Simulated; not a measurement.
# YCrB4 (Pbam): a sound gap and some common mistakes

A sound LDA run on YCrB4 (Pbam) is set beside faulty ones.

Program: an electronic-structure code. Level of theory: DFT, LDA, plane waves, PAW. Results are calculated unless marked as measured.

## 1. The starting structure

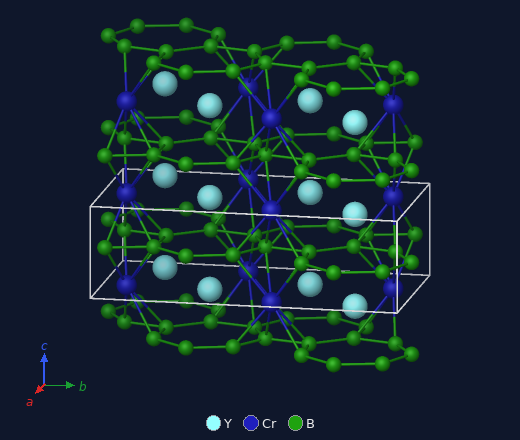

Start, viewed slightly off an axis; yttrium light teal, chromium blue, boron green. 1×1×2 cells are drawn. Some periodic images of atoms are drawn too.

Geometry: measured cell, ions relaxed with LDA. The runs that relaxed it are not among those shown. The default PAW set here is soft_2. Its files were made with PBE.

## 2. The sound run: LDA bands

Levels along a band path, at the cheap level, show where the edges lie and whether the meshes to come will hold them.

Input file input.yaml:

```yaml
crystal:
  lattice:
    - [5.972, 0.0, 0.0]
    - [0.0, 11.46, 0.0]
    - [0.0, 0.0, 3.461]
  atoms:
    - { symbol: "Y", position: [0.1241200582, 0.1503666462, 0.0] }
    - { symbol: "Y", position: [0.8758799418, 0.8496333538, 0.0] }
    - { symbol: "Y", position: [0.6241200582, 0.3496333538, 0.0] }
    - { symbol: "Y", position: [0.3758799418, 0.6503666462, 0.0] }
    - { symbol: Cr, position: [0.1201299701, 0.4217788391, 0.0] }
    - { symbol: Cr, position: [0.8798700299, 0.5782211609, 0.0] }
    - { symbol: Cr, position: [0.6201299701, 0.0782211609, 0.0] }
    - { symbol: Cr, position: [0.3798700299, 0.9217788391, 0.0] }
    - { symbol: B, position: [0.2788787008, 0.3166664432, 0.5] }
    - { symbol: B, position: [0.7211212992, 0.6833335568, 0.5] }
    - { symbol: B, position: [0.7788787008, 0.1833335568, 0.5] }
    - { symbol: B, position: [0.2211212992, 0.8166664432, 0.5] }
    - { symbol: B, position: [0.4755978654, 0.19122572, 0.5] }
    - { symbol: B, position: [0.5244021346, 0.80877428, 0.5] }
    - { symbol: B, position: [0.9755978654, 0.30877428, 0.5] }
    - { symbol: B, position: [0.0244021346, 0.69122572, 0.5] }
    - { symbol: B, position: [0.3876900757, 0.0465439879, 0.5] }
    - { symbol: B, position: [0.6123099243, 0.9534560121, 0.5] }
    - { symbol: B, position: [0.8876900757, 0.4534560121, 0.5] }
    - { symbol: B, position: [0.1123099243, 0.5465439879, 0.5] }
    - { symbol: B, position: [0.3611603249, 0.4674623973, 0.5] }
    - { symbol: B, position: [0.6388396751, 0.5325376027, 0.5] }
    - { symbol: B, position: [0.8611603249, 0.0325376027, 0.5] }
    - { symbol: B, position: [0.1388396751, 0.9674623973, 0.5] }
kpoints:
  mp_grid: { grid: [4, 2, 6] }
  band_path:
    path:
      - [[0.0, 0.0, 0.0], [0.5, 0.0, 0.0], [0.5, 0.5, 0.0], [0.0, 0.5, 0.0], [0.0, 0.0, 0.0], [0.0, 0.0, 0.5], [0.5, 0.0, 0.5], [0.5, 0.5, 0.5], [0.0, 0.5, 0.5], [0.0, 0.0, 0.5]]
      - [[0.5, 0.0, 0.0], [0.5, 0.0, 0.5]]
      - [[0.0, 0.5, 0.0], [0.0, 0.5, 0.5]]
      - [[0.5, 0.5, 0.0], [0.5, 0.5, 0.5]]
    npoints: 10
hamiltonian:
  xc: lda
scf:
  occupations: { method: fermi_dirac, width: 0.02 }
  n_extra_bands: 12
output:
  eigenvalues: true
```

Launch:

```
$ dft run input.yaml --threads 24 --pin off --max-ram 82944MiB --backend cuda --events-out ev --progress --plain --runs-dir out --devices 1 --max-vram 78GiB
```

Numbers of over 12 decimals in the logs are rounded to 6 here.

The program printed:

```text
scf.n_extra_bands = 12 over 74 filled bands (N_el = 148.0): the run solves 86 bands
GPUs: using 1 of 1 available (devices: 1).
Engine: dft, aarch64-unknown-linux-gnu
Pseudopotentials: kind: paw
Pseudopotential: Y, paw, valence charge 11, recommended cutoff 420 eV (normal), Y.paw
Pseudopotential: Cr, paw, valence charge 14, recommended cutoff 420 eV (normal), Cr.paw
Pseudopotential: B, paw, valence charge 3, recommended cutoff 420 eV (normal), B.paw
Functional definition: SPW92
  exchange = slater_x
  correlation = pw_c
device memory: the entry about to start is reckoned to put 5.9 GiB on a device that reports 170.7 GiB free (of which the cap on the GPU budget leaves the run 78.0 GiB)
GPU FFT provider: cuFFT
GPU libraries: cuBLAS 13.8.1, cuFFT 12.4.0, cuSOLVER 12.3.2
GPU matrix products: emulated (plane waves: as basis.precision tells), large ones in fixed point in workspaces of 1.00 GiB
Crystal: 24 atoms, lattice volume = 236.868 Å³
Basis set: ecut = 420 eV, 4603 PW (Γ)
Bands: 86, of which v1, the nominal top of the filled ones, is band 74 counted from 1 (73 counted from 0)
Symmetry: 8 space group operations
Space group: Pbam (ITA 55), of the structure as read, at distance tolerance 6.2e-5 Å
k-points: 24 of 48
Non-local potential: Y, projectors of the file, l = 0: 3, l = 1: 2, l = 2: 2, l = 3: 1
Non-local potential: Cr, projectors of the file, l = 0: 3, l = 1: 2, l = 2: 3, l = 3: 1
Non-local potential: B, projectors of the file, l = 0: 2, l = 1: 2, l = 2: 1
PAW form: soft (Blöchl's): semilocal exchange-correlation on the pseudo side does not see the compensation charge
PAW frozen core: Y, regenerated for the run's functional, and the local potential with it (the file was generated under x = pbe(κ = 0.804, μ = 0.219515), c = pbe(β = 0.066725))
PAW frozen core: Cr, regenerated for the run's functional, and the local potential with it (the file was generated under x = pbe(κ = 0.804, μ = 0.219515), c = pbe(β = 0.066725))
PAW frozen core: B, regenerated for the run's functional, and the local potential with it (the file was generated under x = pbe(κ = 0.804, μ = 0.219515), c = pbe(β = 0.066725))
PAW one-centre angular grid: Y, 590 points (default); XC on 64 Gauss nodes
PAW one-centre angular grid: Cr, 590 points (default); XC on 64 Gauss nodes
PAW one-centre angular grid: B, 110 points (default); XC on 64 Gauss nodes
Initial density: superposition of atomic densities (neutral atoms: chi_scale 0, normalization atom), corrected by the library's trained network
Initial wavefunctions: pseudopotential atomic-orbital guess
GPU buffer pool allocated for 76800 grid points (all kernels)
GPU transforms: local potential and band sums: pruned to the plane-wave sphere, on 40×80×24
Functional: x = slater, c = lda
SCF iter   1: F=—  HF=-30687.694413 eV  |F-HF|=—  |Δ(HF+E_count)|=         —  Δρ=1.04e-2  dr2=2.66e-1  ethr=1.77e-3  ⟨swp⟩=5.4  Hψ=7838  notcnv=0
preconditioner: auto → Resta (q_TF=auto, 2.523 Å⁻¹)  ε∞=7.7  [insulator: Δε(μ)=0.237 eV  Ē_g=9.659 eV  σ=0.020 eV  W_gap=0.99  n_scr=70 (ndim 8)  ℏωp=25.1 eV  f_vac=0.000  D(μ)=0.03/eV (n_scr^D=0)  ε∞_Penn≈7.7]
SCF iter   2: F=—  HF=-30687.646953 eV  |F-HF|=—  |Δ(HF+E_count)|=   4.75e-2  Δρ=4.83e-3  dr2=5.29e-2  ethr=1.79e-4  ⟨swp⟩=2.0  Hψ=2614  notcnv=0
SCF iter   3: F=—  HF=-30687.634013 eV  |F-HF|=—  |Δ(HF+E_count)|=   1.29e-2  Δρ=1.05e-3  dr2=3.34e-3  ethr=3.58e-5  ⟨swp⟩=2.2  Hψ=3138  notcnv=0
SCF iter   4: F=—  HF=-30687.634139 eV  |F-HF|=—  |Δ(HF+E_count)|=   1.26e-4  Δρ=2.96e-4  dr2=1.91e-4  ethr=2.26e-6  ⟨swp⟩=2.1  Hψ=2820  notcnv=0
SCF iter   5: F=—  HF=-30687.632630 eV  |F-HF|=—  |Δ(HF+E_count)|=   1.51e-3  Δρ=6.75e-5  dr2=1.01e-5  ethr=1.29e-7  ⟨swp⟩=2.2  Hψ=2765  notcnv=0
SCF iter   6: F=—  HF=-30687.633563 eV  |F-HF|=—  |Δ(HF+E_count)|=   9.33e-4  Δρ=1.20e-5  dr2=2.91e-7  ethr=6.82e-9  ⟨swp⟩=2.4  Hψ=3154  notcnv=0
SCF iter   7: F=-30687.633563 eV  HF=-30687.633563 eV  |F-HF|=2.37e-8  |Δ(HF+E_count)|=   5.18e-8  Δρ=4.68e-6  dr2=2.32e-8  ethr=6.76e-11  ⟨swp⟩=3.0  Hψ=4729  notcnv=0
SCF 1 converged in 7 iterations: F = -30687.633563 eV  dr2 = 2.32e-8
[...]
device memory: the entry about to start is reckoned to put 24.5 GiB on a device that reports 170.6 GiB free (of which the cap on the GPU budget leaves the run 78.0 GiB)
NSCF: frozen V_eff on 124 k-points, pencils in batches of 32, up to order 380
SCF converged after 7 iterations
Free energy (F): -30687.633563 eV
Harris-Foulkes:  -30687.633563 eV  (|F-HF|=2.37e-8)
Internal energy: -30687.633272 eV  (E = F + TS)
E sigma→0 (E₀):  -30687.633418 eV
Entropy (-TS):   -0.000292 eV (-0.012 meV/atom)
Fermi energy:    13.558329 eV
--- Per-component energies (eV) ---
  E_band       = -820.046724
  E_kinetic    = 3397.244332
  E_local      = -9478.093795  (includes V_loc(G=0)·N_el)
  E_nonlocal   = 733.162398
  E_hartree    = 3949.210656
  E_xc         = -1769.985012
  E_vxc        = -2136.639891  (∫ρ·V_xc dr)
  E_paw        = -16620.601531  (= ΣΔE_a)
  E_vpaw       = -1234.140570  (= ΣTr[D̂ρ^β])
  E_aug_tail   = 0.001371  (compensation charges beyond the density's cutoff)
  E_ewald      = -10902.083883
  E_core_change = 3.512191  (= ΣΔE_core)
  E_smearing   = -0.000292  (= −TS)
  E_closure    = -0.000000  (closes the sum)
  Σ components = -30687.633563   (vs F -30687.633563, Δ=0.00e0)
--- Band table (eV; the first three rows and the last of 24) ---
  k-point 0: bands = [... 70 lower, 12.4133, 12.9805, 13.1838, 13.2068, 14.3577, 14.3862, 14.6713, 14.7388, ... 8 higher]
  k-point 1: bands = [... 70 lower, 12.5512, 13.0331, 13.1013, 13.1922, 13.8435, 14.2220, 14.3545, 14.4124, ... 8 higher]
  k-point 2: bands = [... 70 lower, 12.4476, 12.9900, 13.0237, 13.1175, 13.6452, 13.9132, 14.1398, 14.2387, ... 8 higher]
  k-point 23: bands = [... 70 lower, 12.0632, 12.0632, 13.0195, 13.0195, 13.7529, 13.7529, 14.6456, 14.6456, ... 8 higher]
```

Wall time 2.1 s (1 × NVIDIA GB200 (shared by 2 runs) with 24 threads of Arm Neoverse V2, shared host); peak memory 1.1 GiB.

This step gave:

- filled bands: 74
- gap: 0.1705 eV
- valence top at: k = (0.250, 0.000, 0.000)
- conduction bottom at: k = (0.000, 0.000, 0.333)
- least direct gap: 0.2356 eV

The gap is indirect, with the least direct gap 0.07 eV higher.

## 3. Faulty input 1

input.yaml: that of step 2 with these lines changed.

```diff
@@ -34,7 +34,13 @@
     path:
-      - [[0.0, 0.0, 0.0], [0.5, 0.0, 0.0], [0.5, 0.5, 0.0], [0.0, 0.5, 0.0], [0.0, 0.0, 0.0], [0.0, 0.0, 0.5], [0.5, 0.0, 0.5], [0.5, 0.5, 0.5], [0.0, 0.5, 0.5], [0.0, 0.0, 0.5]]
-      - [[0.5, 0.0, 0.0], [0.5, 0.0, 0.5]]
-      - [[0.0, 0.5, 0.0], [0.0, 0.5, 0.5]]
-      - [[0.5, 0.5, 0.0], [0.5, 0.5, 0.5]]
-    npoints: 10
+      - [0.0, 0.0, 0.0]
+      - [0.5, 0.0, 0.0]
+      - [0.5, 0.5, 0.0]
+      - [0.0, 0.5, 0.0]
+      - [0.0, 0.0, 0.5]
+      - [0.5, 0.0, 0.5]
+      - [0.5, 0.5, 0.5]
+      - [0.0, 0.5, 0.5]
+      - [0.25, 0.0, 0.0]
+      - [0.0, 0.0, 0.3333333333]
+    npoints: 1
 hamiltonian:
@@ -42,4 +48,5 @@
 scf:
-  occupations: { method: fermi_dirac, width: 0.02 }
+  occupations: { method: fixed }
   n_extra_bands: 12
+  max_iter: 2
 output:
```

The program printed:

```text
scf.n_extra_bands = 12 over 74 filled bands (N_el = 148.0): the run solves 86 bands
GPUs: using 1 of 1 available (devices: 1).
[... 8 set-up lines left out ...]
device memory: the entry about to start is reckoned to put 5.9 GiB on a device that reports 182.5 GiB free (of which the cap on the GPU budget leaves the run 78.0 GiB)
GPU FFT provider: cuFFT
GPU libraries: cuBLAS 13.8.1, cuFFT 12.4.0, cuSOLVER 12.3.2
GPU matrix products: emulated (plane waves: as basis.precision tells), large ones in fixed point in workspaces of 1.00 GiB
Crystal: 24 atoms, lattice volume = 236.868 Å³
Basis set: ecut = 420 eV, 4603 PW (Γ)
Bands: 86, of which v1, the nominal top of the filled ones, is band 74 counted from 1 (73 counted from 0)
[... 2 set-up lines left out ...]
k-points: 24 of 48
[... 12 set-up lines left out ...]
GPU buffer pool allocated for 76800 grid points (all kernels)
GPU transforms: local potential and band sums: pruned to the plane-wave sphere, on 40×80×24
[... 1 set-up line left out ...]
SCF iter   1: F=—  HF=-30687.695339 eV  |F-HF|=—  |Δ(HF+E_count)|=         —  Δρ=1.04e-2  dr2=2.60e-1  ethr=1.77e-3  ⟨swp⟩=9.0  Hψ=17605  notcnv=0
preconditioner: auto → Resta (q_TF=auto, 2.523 Å⁻¹)  ε∞=7.7  [insulator: Δε(μ)=0.237 eV  Ē_g=9.659 eV  n_scr=70 (ndim 8)  ℏωp=25.1 eV  f_vac=0.000  ε∞_Penn≈7.7]
SCF iter   2: F=—  HF=-30687.665513 eV  |F-HF|=—  |Δ(HF+E_count)|=   2.98e-2  Δρ=9.86e-3  dr2=2.23e-1  ethr=1.76e-4  ⟨swp⟩=6.5  Hψ=11309  notcnv=0
Error: did not converge after 2 iterations: dr2 = 2.23e-1 (threshold 1.00e-7), under the density mixer `msr1`, which `scf.mixing.algorithm: auto` chose by the deck's other keys (type `scf.mixing.algorithm: msr1` to keep it); at k-index 8, counted from 0 in this SCF's own list of k-points, the highest band that the last eigensolve's fill by count filled, 13.523380 eV, and the lowest that it left empty, 13.721103 eV, l [...]
```

Elapsed: 0.84 s, on 1 × NVIDIA GB200 (shared by 2 runs) with 24 threads; peak memory 1 GiB.

What is the fault?

The run stopped without converging, so none of its numbers is a property of the system.

The program's message: “Error: did not converge after 2 iterations: dr2 = 2.23e-1 (threshold 1.00e-7), under the density mixer `msr1`, which `scf.mixing.algorithm: auto` chose by the deck's other keys (type `scf.mixing.algor …”

The fault: too few SCF iterations. The loop ends before the density is self-consistent.

## 4. Faulty input 2

input.yaml: that of step 3 with these lines changed.

```diff
@@ -32,17 +32,4 @@
   mp_grid: { grid: [4, 2, 6] }
-  band_path:
-    path:
-      - [0.0, 0.0, 0.0]
-      - [0.5, 0.0, 0.0]
-      - [0.5, 0.5, 0.0]
-      - [0.0, 0.5, 0.0]
-      - [0.0, 0.0, 0.5]
-      - [0.5, 0.0, 0.5]
-      - [0.5, 0.5, 0.5]
-      - [0.0, 0.5, 0.5]
-      - [0.25, 0.0, 0.0]
-      - [0.0, 0.0, 0.3333333333]
-    npoints: 1
 hamiltonian:
-  xc: lda
+  xc: hse
 scf:
@@ -50,3 +37,2 @@
   n_extra_bands: 12
-  max_iter: 2
 output:
```

The program printed:

```text
Error: YAML parse error: error: line 34 column 7: hamiltonian.xc: unknown variant `hse`, expected one of `lda`, `lda-pw`, `pw92`, `pbe`, `pbesol`, `rpbe`, `revpbe`, `blyp`, `pbe0`, `revpbe0`, `b3lyp`, `b3lyp5`, `hse06`, `wpbeh`, `hiss`, `lc_wpbe`, `cam_b3lyp`, `hf`, `r2scan`, `r2scanh`, `r2scan0`, `r2scan50`
  --> <input>:34:7
   |
32 |   mp_grid: { grid: [4, 2, 6] }
33 | hamiltonian:
34 |   xc: hse
   |       ^ hamiltonian.xc: unknown variant `hse`, expected one of `lda`, `lda-pw`, `pw92`, `pbe`, `pbesol`, `rpbe`, `revpbe`, `blyp`, `pbe0`, `revpbe0`, `b3lyp`, `b3lyp5`, `hse06`, `wpbeh`, `hiss`, `lc_wpbe`, `cam_b3lyp`, `hf`, `r2scan`, `r2scanh`, `r2scan0`, `r2scan50`
35 | scf:
36 |   occupations: { method: fixed }
   |
```

Run time: 0.02 s. Hardware: 24 threads; peak memory 0.018 GiB.

Q: What is the fault?

The run ended with an error.

The program's message: “Error: YAML parse error: error: line 34 column 7: hamiltonian.xc: unknown variant `hse`, expected one of `lda`, `lda-pw`, `pw92`, `pbe`, `pbesol`, `rpbe`, `revpbe`, `blyp`, `pbe0`, `revpbe0`, `b3lyp`, …”

The fault: a key or word of another program. The word belongs to another program; here the wavefunction cutoff is basis.ecutwfc, the mesh kpoints.mp_grid and the screened hybrid hse06.

## 5. Faulty input 3

input.yaml: that of step 4 with these lines changed.

```diff
@@ -32,8 +32,23 @@
   mp_grid: { grid: [4, 2, 6] }
+  band_path:
+    path:
+      - [0.0, 0.0, 0.0]
+      - [0.5, 0.0, 0.0]
+      - [0.5, 0.5, 0.0]
+      - [0.0, 0.5, 0.0]
+      - [0.0, 0.0, 0.5]
+      - [0.5, 0.0, 0.5]
+      - [0.5, 0.5, 0.5]
+      - [0.0, 0.5, 0.5]
+      - [0.25, 0.0, 0.0]
+      - [0.0, 0.0, 0.3333333333]
+    npoints: 1
 hamiltonian:
-  xc: hse
+  xc: lda
 scf:
-  occupations: { method: fixed }
+  occupations: { method: fermi_dirac, width: 0.05 }
   n_extra_bands: 12
+  max_iter: 60
 output:
   eigenvalues: true
+total_charge: 2
```

The program printed:

```text
[...]
GPUs: using 1 of 1 available (devices: 1).
[...]
GPU FFT provider: cuFFT
GPU libraries: cuBLAS 13.8.1, cuFFT 12.4.0, cuSOLVER 12.3.2
[...]
Crystal: 24 atoms, lattice volume = 236.868 Å³
Basis set: ecut = 420 eV, 4603 PW (Γ)
Bands: 85, of which v1, the nominal top of the filled ones, is band 73 counted from 1 (72 counted from 0)
[... 1 set-up line left out ...]
[...]
k-points: 24 of 48
[...]
GPU buffer pool allocated for 76800 grid points (all kernels)
[...]
SCF iter   1: F=—  HF=-30719.709024 eV  |F-HF|=—  |Δ(HF+E_count)|=         —  Δρ=1.56e-1  dr2=8.65e1  ethr=1.77e-3  ⟨swp⟩=4.9  Hψ=7726  notcnv=0
[...]
SCF iter   9: F=-30713.914241 eV  HF=-30713.914241 eV  |F-HF|=5.18e-8  |Δ(HF+E_count)|=   1.30e-7  Δρ=5.57e-6  dr2=5.59e-8  ethr=6.85e-11  ⟨swp⟩=4.3  Hψ=5092  notcnv=0
SCF 1 converged in 9 iterations: F = -30713.914241 eV  dr2 = 5.59e-8
[...]
NSCF: frozen V_eff on 10 k-points
SCF converged after 9 iterations
Free energy (F): -30713.914241 eV
[...]
Internal energy: -30713.818159 eV  (E = F + TS)
E sigma→0 (E₀):  -30713.866200 eV
Entropy (-TS):   -0.096082 eV (-4.003 meV/atom)
Fermi energy:    12.923151 eV
[...]
--- Band table (eV; the first three rows and the last of 24) ---
  k-point 0: bands = [... 69 lower, 12.3037, 12.3247, 12.8808, 13.0544, 13.1435, 14.2191, 14.2911, 14.5475, ... 8 higher]
  k-point 1: bands = [... 69 lower, 12.2962, 12.4582, 12.8521, 12.9920, 13.1030, 13.7949, 14.0545, 14.2655, ... 8 higher]
  k-point 2: bands = [... 69 lower, 12.1657, 12.3424, 12.8230, 12.8377, 12.9094, 13.4716, 13.7686, 14.0282, ... 8 higher]
  k-point 23: bands = [... 69 lower, 11.9521, 12.0417, 12.0417, 12.7748, 12.7748, 13.4982, 13.4982, 14.4683, ... 8 higher]
```

Elapsed: 1.6 s, on 1 × NVIDIA GB200 (shared by 2 runs) with 24 threads; peak memory 1.1 GiB; 3.4 s of CPU time.

It printed:

- Fermi energy: 12.92 eV
- gap: -0.4691 eV
- least direct gap: 0 eV

**Question.** What is wrong here?

The run ended normally, though the input holds a fault or crude settings.

The fault: a charged cell. The added or removed charge fills or empties states, and the cell is no longer the neutral crystal; it is another system. The gap by band count reads -0.47 eV (the bands overlap) against 0.17 eV.

## 6. Faulty input 4

input.yaml: that of step 5 with these lines changed.

```diff
@@ -48,3 +48,3 @@
 scf:
-  occupations: { method: fermi_dirac, width: 0.05 }
+  occupations: { method: fermi_dirac, width: 0.02 }
   n_extra_bands: 12
@@ -53,2 +53,3 @@
   eigenvalues: true
-total_charge: 2
+basis:
+  ecutwfc: 60
```

The program printed:

```text
Warning: basis.ecutwfc = 60 eV is below the records' recommended 420 eV, and the density's cutoff is lower with it unless basis.ecutrho_ratio is high enough to keep the records' density cutoff: compare with a run at a higher cutoff
[...]
GPUs: using 1 of 1 available (devices: 1).
[...]
GPU FFT provider: cuFFT
GPU libraries: cuBLAS 13.8.1, cuFFT 12.4.0, cuSOLVER 12.3.2
[...]
Crystal: 24 atoms, lattice volume = 236.868 Å³
Basis set: ecut = 60 eV, 257 PW (Γ)
Bands: 86, of which v1, the nominal top of the filled ones, is band 74 counted from 1 (73 counted from 0)
[... 1 set-up line left out ...]
[...]
k-points: 24 of 48
[...]
GPU buffer pool allocated for 4320 grid points (all kernels)
GPU transforms: local potential and band sums: the whole-box path, slower on large boxes, on 15×30×9 (no pruned transform is built for box sides of 9 points)
[...]
SCF iter   1: F=—  HF=-29407.262474 eV  |F-HF|=—  |Δ(HF+E_count)|=         —  Δρ=8.98e-1  dr2=1.59e3  ethr=1.77e-3  ⟨swp⟩=3.6  Hψ=10550  notcnv=0
[...]
SCF iter   9: F=-28240.929162 eV  HF=-28240.929162 eV  |F-HF|=8.19e-9  |Δ(HF+E_count)|=   3.78e-7  Δρ=2.61e-6  dr2=1.47e-8  ethr=6.76e-11  ⟨swp⟩=16.8  Hψ=10336  notcnv=0
SCF 1 converged in 9 iterations: F = -28240.929162 eV  dr2 = 1.47e-8
[...]
SCF converged after 9 iterations
Free energy (F): -28240.929162 eV
[...]
Internal energy: -28240.922553 eV  (E = F + TS)
E sigma→0 (E₀):  -28240.925857 eV
Entropy (-TS):   -0.006609 eV (-0.275 meV/atom)
Fermi energy:    18.718112 eV
[...]
--- Band table (eV; the first three rows and the last of 24) ---
  k-point 0: bands = [... 70 lower, 17.7421, 18.0520, 18.5353, 18.5482, 19.1846, 19.4668, 20.5712, 20.6699, ... 8 higher]
  k-point 1: bands = [... 70 lower, 17.9618, 18.1661, 18.6654, 18.8458, 19.5619, 19.8537, 19.9136, 20.0895, ... 8 higher]
  k-point 2: bands = [... 70 lower, 17.8770, 18.2059, 18.4407, 18.7206, 18.9618, 19.1591, 19.2629, 20.1006, ... 8 higher]
  k-point 23: bands = [... 70 lower, 17.6999, 17.6999, 18.2653, 18.2653, 19.2541, 19.2541, 20.7023, 20.7023, ... 8 higher]
```

Run time: 1.5 s. Hardware: 1 × NVIDIA GB200 (shared by 2 runs) with 24 threads; peak memory 1.1 GiB; 2.9 s of CPU time.

It printed:

```
Fermi energy     : 18.72 eV
gap              : -0.2727 eV
least direct gap : 0.1743 eV
```

Q: What is the fault?

The run ended normally, though the input holds a fault or crude settings.

The fault: cutoff far too low. The basis can't hold the pseudo-orbitals, so levels and energy are far off. The gap by band count reads -0.27 eV (the bands overlap) against 0.17 eV.

## 7. Outcome

```json
{
 "sound run": "gap 0.17 eV",
 "too few SCF iterations": "not converged",
 "a key or word of another program": "refused",
 "a charged cell": "converged, gap -0.47 eV",
 "cutoff far too low": "converged, gap -0.27 eV"
}
```

**Reading.** 2 of the 4 faulty inputs ran to the end and printed a gap: a normal exit is no proof of a sound input, and warnings, forces and pressure in the log are worth a look.

[Paths, hosts, dates, memory and timing lines, banners, echoed tables and standing remarks are left out of the program output.]

[Logs are printed without paths, hosts, clocks, repeated set-up lines and the standing remarks that a program may print on its own settings, such as how far it seeks lower states.]

[Runs of the session that timed out or met a known fault of the program may be left out.]

[Cells called generated may have been cut or substituted from an entry of the Crystallography Open Database or the Materials Project.]

[Hosts, paths, dates, database ids (printed as entryN), source tags and the programs' standing remarks are cut or masked in the printed files.]
